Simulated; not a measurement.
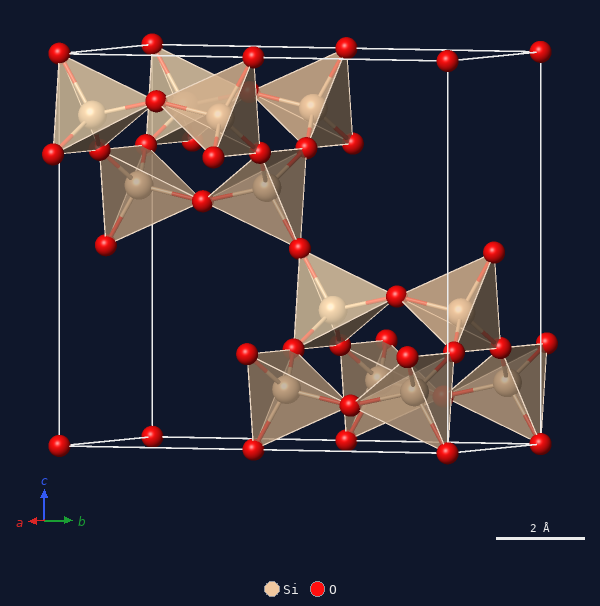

*The input geometry (polyhedral view of the cell 2 times as large as that of the calculation, set on its symmetry axes, seen at an oblique angle; polyhedra are completed across the faces of the cell). An atom can appear more than once, as a periodic image.*

# Single-point calculation of SiO$_{2}$

The run: single-point calculation of SiO$_{2}$ (Imma, 12 atoms in the cell). Method and program: DFT PBE, scalar-relativistic, plane waves, PAW, no spin polarisation.

The structure derives from a Materials Project entry.

Input file
```yaml
crystal:
  lattice:
    - [-2.6432614685, 4.825229605, 4.4717449361]
    - [2.6432614685, -4.825229605, 4.4717449361]
    - [2.6432614685, 4.825229605, -4.4717449361]
  atoms:
    - { symbol: Si, position: [0.930512584, 0.8452085404, 0.0853040435] }
    - { symbol: Si, position: [0.7400955031, 0.1547914596, 0.5853040435] }
    - { symbol: Si, position: [0.069487416, 0.1547914596, 0.9146959565] }
    - { symbol: Si, position: [0.2599044969, 0.8452085404, 0.4146959565] }
    - { symbol: O, position: [0.1332949682, 0.8832949682, 0.25] }
    - { symbol: O, position: [0.8667050318, 0.1167050318, 0.75] }
    - { symbol: O, position: [0.7934944812, 0.5, 0.7934944812] }
    - { symbol: O, position: [0.2065055188, 0.0, 0.7065055188] }
    - { symbol: O, position: [0.2065055188, 0.5, 0.2065055188] }
    - { symbol: O, position: [0.7934944812, 0.0, 0.2934944812] }
    - { symbol: O, position: [0.0, 0.0, 0.0] }
    - { symbol: O, position: [0.5, 0.0, 0.5] }
basis:
  ecutwfc: 420
kpoints:
  mp_grid: { grid: [6, 6, 6] }
hamiltonian:
  xc: pbe
scf:
  occupations: { method: gaussian, width: 0.02 }
output:
  forces: false
  stress: false
  eigenvalues: true
  eigenstates:
    kpoints:
      - [-0.010417, 0.010417, -0.010417]
      - [-0.018830763, 0.018830763, -0.002003237]
      - [-0.002003237, 0.002003237, -0.018830763]
      - [0.004942183, -0.004942183, 0.004942183]
      - [-0.025776183, 0.025776183, -0.025776183]
      - [0.003817006, 0.024651006, -0.024651006]
      - [-0.024651006, -0.003817006, 0.003817006]
      - [-0.005505846, 0.005505846, 0.006393011]
      - [-0.015328154, 0.015328154, -0.027227011]
      - [-0.006301466, 0.026431391, -0.014532534]
      - [-0.014532534, -0.005597391, -0.006301466]
      - [0.010508545, 0.00962138, -0.00962138]
      - [-0.031342545, 0.01121262, -0.01121262]
      - [0.001810948, 0.014625067, -0.004909691]
      - [-0.022644948, 0.006208933, -0.015924309]
      - [0.0, 0.0, 0.0]
      - [-0.008413763, 0.008413763, 0.008413763]
      - [0.008413763, -0.008413763, -0.008413763]
      - [0.015359183, -0.015359183, 0.015359183]
      - [-0.015359183, 0.015359183, -0.015359183]
      - [0.014234006, 0.014234006, -0.014234006]
      - [-0.014234006, -0.014234006, 0.014234006]
      - [0.004911154, -0.004911154, 0.016810011]
      - [-0.004911154, 0.004911154, -0.016810011]
      - [0.004115534, 0.016014391, -0.004115534]
      - [-0.004115534, -0.016014391, 0.004115534]
      - [0.020925545, -0.00079562, 0.00079562]
      - [-0.020925545, 0.00079562, -0.00079562]
      - [0.012227948, 0.004208067, 0.005507309]
      - [-0.012227948, -0.004208067, -0.005507309]
    e_range: [-6.880104, 6.880104]
checkpoint:
  read: start.run
  write: ck
  compress: false
  write_wavefunctions: false
  write_every: 100000
```

Run on 2 threads of Arm Neoverse V1, 24 GiB of memory available, shared host.

Launch command:
```bash
dft run input.yaml --threads 2 --pin off --max-ram 5120MiB --backend cpu --events-out ev --progress --plain --runs-dir out
```

The program's output
```
Warning: checkpoint.read: basis.xc_grid differs: saved 2, current 1 (points along each axis for each point of the dense box; where the key is left out runs that use forces, runs that use the stress, dielectric runs by a finite field, finite-displacement phonons, runs of phonons.displacement_patterns under a GGA or a meta-GGA, phonons by method: dfpt, dielectric runs by the response, runs on support functions, runs on PAW files under a meta-GGA or a hybrid on one, runs at kind: all_electron or under a hybrid on a GGA, runs under a text's formulas of a gradient, and runs on PAW files that evaluate rPW86 or Becke's exchange or LYP's correlation can take a finer level, which can go by the root key accuracy; a number is taken as typed: the saved number, typed, holds this deck to the state's level, where the deck is accepted there); the SCF iterates at this deck's level from the saved density; a trajectory continued from that state goes on on another energy surface; basis.xc_grid: 2, typed and accepted, keeps it on the saved one
Engine: dft, aarch64-unknown-linux-gnu
Pseudopotentials: kind: paw
Pseudopotential: Si, paw, valence charge 4, recommended cutoff 420 eV (normal), Si.paw
Pseudopotential: O, paw, valence charge 6, recommended cutoff 420 eV (normal), O.paw
Functional definition: PBE
  parameter kappa = 0.804
  parameter beta = 0.06672455060314922
  exchange = pbe_x(kappa = kappa, mu = beta*pi^2/3)
  correlation = pbe_c(beta = beta)
Crystal: 12 atoms, lattice volume = 228.137 Å³
Basis set: ecut = 420 eV, 4455 PW (Γ)
Bands: 44, of which v1, the nominal top of the filled ones, is band 32 counted from 1 (31 counted from 0)
Symmetry: 8 space group operations
Space group: Imma (ITA 74), of the structure as read, at distance tolerance 6.1e-5 Å
k-points: 46 of 216
Non-local potential: Si, projectors of the file, l = 0: 2, l = 1: 2, l = 2: 2
Non-local potential: O, projectors of the file, l = 0: 2, l = 1: 2, l = 2: 1
PAW form: soft (Blöchl's): semilocal exchange-correlation on the pseudo side does not see the compensation charge
PAW one-centre angular grid: Si, 110 points (default); XC on 64 Gauss nodes
PAW one-centre angular grid: O, 110 points (default); XC on 64 Gauss nodes
Initial density: read from a saved state, or passed on in memory by an earlier SCF of this step, an earlier step, the calling program or the single point that the run made first
Initial wavefunctions: pseudopotential atomic-orbital guess
Functional: x = pbe(κ = 0.804, μ = 0.2195149727645171), c = pbe(β = 0.06672455060314922)
iter 1 solved again at ethr=4.73e-7 eV; its pass at ethr=3.10e-3 eV (dr2=3.02e-4 eV) is discarded
SCF iter   1: F=—  HF=-7096.283816 eV  |F-HF|=—  |Δ(HF+E_count)|=         —  Δρ=6.95e-6  dr2=9.20e-8  ethr=4.73e-7  ⟨swp⟩=4.3  Hψ=16144  notcnv=0
eigensolver tolerance schedule: the retry pair's looser diagonalisation over-reported the residual by 3285.51 of it (diagonalisation noise at 1.00 of the residual, at the tolerance the schedule requests for it); recorded, not acted on — ethr = c·dr2/N_el stays at c = 1.0e-1
preconditioner: auto → Resta (q_TF=auto, 2.207 Å⁻¹)  ε∞=2.5  [insulator: Δε(μ)=5.380 eV  Ē_g=16.221 eV  σ=0.020 eV  W_gap=1.00  n_scr=44 (ndim 8)  ℏωp=19.7 eV  f_vac=0.378  D(μ)=0.00/eV (n_scr^D=0)  ε∞_Penn≈2.5  vacuum switching on, ρ_ref=1.9e-2 e/Å³]
SCF iter   2: F=—  HF=-7096.283835 eV  |F-HF|=—  |Δ(HF+E_count)|=   1.93e-5  Δρ=4.58e-6  dr2=3.52e-8  ethr=1.44e-10  ⟨swp⟩=8.0  Hψ=8366  notcnv=0
SCF iter   3: F=-7096.283835 eV  HF=-7096.283835 eV  |F-HF|=3.22e-9  |Δ(HF+E_count)|=   1.86e-8  Δρ=1.88e-6  dr2=7.60e-9  ethr=5.51e-11  ⟨swp⟩=1.0  Hψ=5376  notcnv=0
SCF 1 converged in 3 iterations: F = -7096.283835 eV  dr2 = 7.60e-9
  greatest PAW one-centre occupation: 0.860 electrons in one spin orbital (limit 2), on the O atom at site 9 (counted from 0), in its partial waves of l = 0
NSCF: frozen V_eff on 30 k-points
SCF converged after 3 iterations
Free energy (F): -7096.283835 eV
Harris-Foulkes:  -7096.283835 eV  (|F-HF|=3.22e-9)
Internal energy: -7096.283835 eV  (E = F + TS)
E sigma→0 (E₀):  -7096.283835 eV
Fermi energy:    2.022728 eV
--- Per-component energies (eV) ---
  E_band       = -490.742570
  E_kinetic    = 1606.353165
  E_local      = -6078.641677  (includes V_loc(G=0)·N_el)
  E_nonlocal   = 479.286693
  E_hartree    = 2377.273022
  E_xc         = -815.059242
  E_vxc        = -945.798201  (∫ρ·V_xc dr)
  E_paw        = -3325.091025  (= ΣΔE_a)
  E_vpaw       = -306.515565  (= ΣTr[D̂ρ^β])
  E_aug_tail   = 0.020820  (compensation charges beyond the density's cutoff)
  E_ewald      = -1340.425590
  E_smearing   = -0.000000  (= −TS)
  E_closure    = -0.000000  (closes the sum)
  Σ components = -7096.283835   (vs F -7096.283835, Δ=0.00e0)
--- Band table (eV; the first three rows and the last of 46) ---
  k-point 0: bands = ["-20.0534", "-19.1679", "-18.7003", "-18.6588", "-18.1141", "-18.0664", "-18.0558", "-18.0549", "-9.5428", "-9.1012", "-8.5344", "-6.3809", "-6.2430", "-6.2384", "-6.2123", "-5.7175", "-4.0725", "-3.7640", "-3.2093", "-3.1667", "-2.7164", "-2.7155", "-2.6840", "-2.6744", "-2.1044", "-2.0613", "-2.0499", "-1.8712", "-1.7239", "-1.3576", "-1.1136", "-0.6673", "4.7128", "7.7061", "7.7833", "7.9840", "8.3891", "8.4767", "8.6809", "9.0039", "9.2144", "9.5157", "9.6753", "9.8959"]
  k-point 1: bands = ["-19.9889", "-19.1240", "-18.8926", "-18.6122", "-18.1082", "-18.0652", "-18.0582", "-18.0569", "-9.5288", "-8.8167", "-8.6030", "-6.3876", "-6.3459", "-6.2541", "-6.1750", "-5.7000", "-4.0554", "-3.8116", "-3.3198", "-3.1078", "-2.8293", "-2.7084", "-2.6915", "-2.5816", "-2.2298", "-2.0918", "-2.0878", "-1.8248", "-1.6390", "-1.5350", "-1.0452", "-0.8225", "5.0258", "7.7726", "7.8304", "8.0804", "8.4983", "8.7432", "8.7688", "9.0517", "9.1492", "9.4938", "9.5550", "10.1254"]
  k-point 2: bands = ["-19.8039", "-19.1986", "-19.0029", "-18.6847", "-18.0931", "-18.0689", "-18.0616", "-18.0609", "-9.3677", "-8.8012", "-8.1854", "-6.8008", "-6.2808", "-6.2663", "-6.0589", "-5.7334", "-4.0323", "-3.9314", "-3.3757", "-3.1226", "-2.9933", "-2.7737", "-2.6260", "-2.4288", "-2.3428", "-2.2176", "-2.0708", "-1.9336", "-1.8739", "-1.3142", "-1.1765", "-0.9887", "5.8447", "7.7490", "8.0546", "8.1749", "8.2822", "8.5068", "9.1093", "9.2459", "9.5411", "9.6375", "9.7881", "9.8709"]
  k-point 45: bands = ["-19.6741", "-19.6228", "-19.1830", "-18.0926", "-18.0765", "-18.0621", "-18.0536", "-18.0458", "-10.5124", "-8.3278", "-7.3506", "-7.3343", "-6.5502", "-6.0709", "-5.8833", "-5.8473", "-3.9398", "-3.7629", "-3.4652", "-3.3554", "-2.9233", "-2.7450", "-2.6802", "-2.5260", "-2.4352", "-2.3708", "-2.2135", "-1.9424", "-1.2088", "-0.9123", "-0.9011", "-0.6880", "6.6264", "6.6531", "7.0237", "7.0429", "7.9819", "8.2492", "8.3076", "9.5190", "9.5704", "9.6507", "10.0939", "10.1000"]
```

Results in brief

```csv
quantity,value
outcome,converged
space group (tolerance 0.01 Å),Imma (74)
electrons treated,64
free energy,−7096.2838 eV
Fermi energy,2.023 eV
gap on the k-point mesh,5.38 eV
wall time,22 s (CPU time 42 s)
peak memory,0.63 GiB
```
